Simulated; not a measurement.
# Ca5Ti2N6: a single-point run

Wanted: field gradients for Ca5Ti2N6.

Computed with an electronic-structure code (Kohn-Sham DFT, with the functional, basis and potentials that each input names, unless a step's input says otherwise).

## Step 1: The system as given

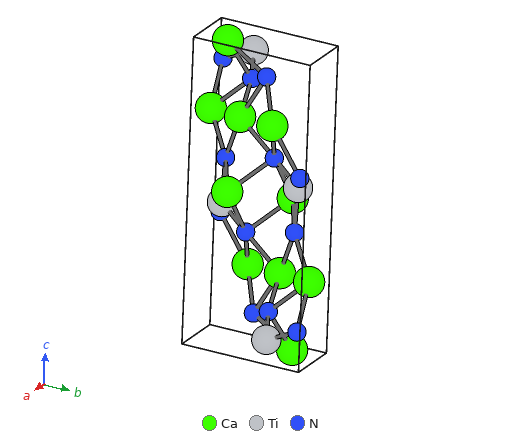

The starting structure, seen slightly off an axis (calcium green, titanium light grey, nitrogen blue). Atoms on the faces are drawn again on the opposite ones.

Structure file:

```cif
data_structure
_symmetry_space_group_name_H-M 'P 1'
_symmetry_Int_Tables_number 1
_cell_length_a 6.1066
_cell_length_b 6.1066
_cell_length_c 12.8962
_cell_angle_alpha 101.447
_cell_angle_beta 101.447
_cell_angle_gamma 64.909
_cell_volume 423.31
loop_
_atom_site_label
_atom_site_type_symbol
_atom_site_fract_x
_atom_site_fract_y
_atom_site_fract_z
_atom_site_occupancy
Ca1 Ca 0.28330 0.77284 0.00733 1
Ca2 Ca 0.22716 0.71670 0.49267 1
Ca3 Ca 0.71670 0.22716 0.99267 1
Ca4 Ca 0.77284 0.28330 0.50733 1
Ca5 Ca 0.30423 0.00887 0.72567 1
Ca6 Ca 0.99113 0.69577 0.77433 1
Ca7 Ca 0.69577 0.99113 0.27433 1
Ca8 Ca 0.00887 0.30423 0.22567 1
Ca9 Ca 0.65791 0.34209 0.75000 1
Ca10 Ca 0.34209 0.65791 0.25000 1
Ti1 Ti 0.68489 0.86386 0.56844 1
Ti2 Ti 0.13614 0.31511 0.93156 1
Ti3 Ti 0.31511 0.13614 0.43156 1
Ti4 Ti 0.86386 0.68489 0.06844 1
N1 N 0.96058 0.93992 0.62379 1
N2 N 0.06008 0.03942 0.87621 1
N3 N 0.03942 0.06008 0.37621 1
N4 N 0.93992 0.96058 0.12379 1
N5 N 0.64204 0.64282 0.64258 1
N6 N 0.35718 0.35796 0.85742 1
N7 N 0.35796 0.35718 0.35742 1
N8 N 0.64282 0.64204 0.14258 1
N9 N 0.40632 0.17329 0.58615 1
N10 N 0.82671 0.59368 0.91385 1
N11 N 0.59368 0.82671 0.41385 1
N12 N 0.17329 0.40632 0.08615 1
```

## Step 2: Running it

Input file input.yaml:

```yaml
crystal:
  lattice:
    - [5.1528461704, -3.2769566247, 0.0]
    - [5.1528461704, 3.2769566247, 0.0]
    - [-3.0329799949, 0.0, 12.5344605928]
  atoms:
    - { symbol: Ca, position: [0.28329898, 0.77284026, 0.00733459] }
    - { symbol: Ca, position: [0.22715974, 0.71670102, 0.49266541] }
    - { symbol: Ca, position: [0.71670102, 0.22715974, 0.99266541] }
    - { symbol: Ca, position: [0.77284026, 0.28329898, 0.50733459] }
    - { symbol: Ca, position: [0.30423062, 0.00886702, 0.72567284] }
    - { symbol: Ca, position: [0.99113298, 0.69576938, 0.77432716] }
    - { symbol: Ca, position: [0.69576938, 0.99113298, 0.27432716] }
    - { symbol: Ca, position: [0.00886702, 0.30423062, 0.22567284] }
    - { symbol: Ca, position: [0.65791497, 0.34208503, 0.75] }
    - { symbol: Ca, position: [0.34208503, 0.65791497, 0.25] }
    - { symbol: Ti, position: [0.68489394, 0.86386425, 0.56843729] }
    - { symbol: Ti, position: [0.13613575, 0.31510606, 0.93156271] }
    - { symbol: Ti, position: [0.31510606, 0.13613575, 0.43156271] }
    - { symbol: Ti, position: [0.86386425, 0.68489394, 0.06843729] }
    - { symbol: "N", position: [0.96057667, 0.93991739, 0.62378675] }
    - { symbol: "N", position: [0.06008261, 0.03942333, 0.87621325] }
    - { symbol: "N", position: [0.03942333, 0.06008261, 0.37621325] }
    - { symbol: "N", position: [0.93991739, 0.96057667, 0.12378675] }
    - { symbol: "N", position: [0.64204119, 0.6428154, 0.64257691] }
    - { symbol: "N", position: [0.3571846, 0.35795881, 0.85742309] }
    - { symbol: "N", position: [0.35795881, 0.3571846, 0.35742309] }
    - { symbol: "N", position: [0.6428154, 0.64204119, 0.14257691] }
    - { symbol: "N", position: [0.40632417, 0.17329496, 0.5861461] }
    - { symbol: "N", position: [0.82670504, 0.59367583, 0.9138539] }
    - { symbol: "N", position: [0.59367583, 0.82670504, 0.4138539] }
    - { symbol: "N", position: [0.17329496, 0.40632417, 0.0861461] }
kpoints:
  mp_grid: { grid: [2, 2, 1] }
scf:
  occupations: { method: fermi_dirac, width: 0.02 }
hamiltonian:
  xc: rpbe
  pseudopotentials: { kind: nc, accuracy: standard }
output:
  forces: true
  stress: true
  populations: true
  efg:
    quadrupole_moments_barn: { Ca: -0.0408, Ti: 0.247, "N": 0.02044 }
    contact_densities: true
```

The run is started by

```
dft run input.yaml --threads 1 --pin off --max-ram 2560MiB --backend cpu --events-out ev --progress --plain --runs-dir out
```

The log of the run:

```text
Error: output.efg without hamiltonian.pseudopotentials.kind: paw|paw_fr|all_electron or hamiltonian.pseudopotentials.kind: all_electron — the all-electron EFG reconstruction needs the PAW one-centre densities; drop the efg request, or set kind: paw (paw_fr under spin-orbit coupling) (under a functional that reads the kinetic-energy density, kind: paw is refused in some combinations and carries risks of its own in the rest: see hamiltonian.xc for the refusals and hamiltonian.pseudopotentials.kind for the risks, both in the input reference; kind: paw is refused beside gw.static_remainder)
```

Wall time 0.01 s (1 thread of Arm Neoverse V2, shared host); peak memory 0.07 GiB.

## Step 3: Reading the log

The run ended at the input check. Its message: «output.efg without hamiltonian.pseudopotentials.kind: paw|paw_fr|all_electron or hamiltonian.pseudopotentials.kind: all_electron — the all-electron EFG reconstruction needs the PAW one-centre densities; drop the efg request ...»

The program refuses this combination of settings.

The cure: leave the request out or change the method.

## Step 4: Summary of results

```
quantity                            value
  ending                          refused
   cause  not implemented for this set-up
```

In words: The run has to be repeated with the input mended.
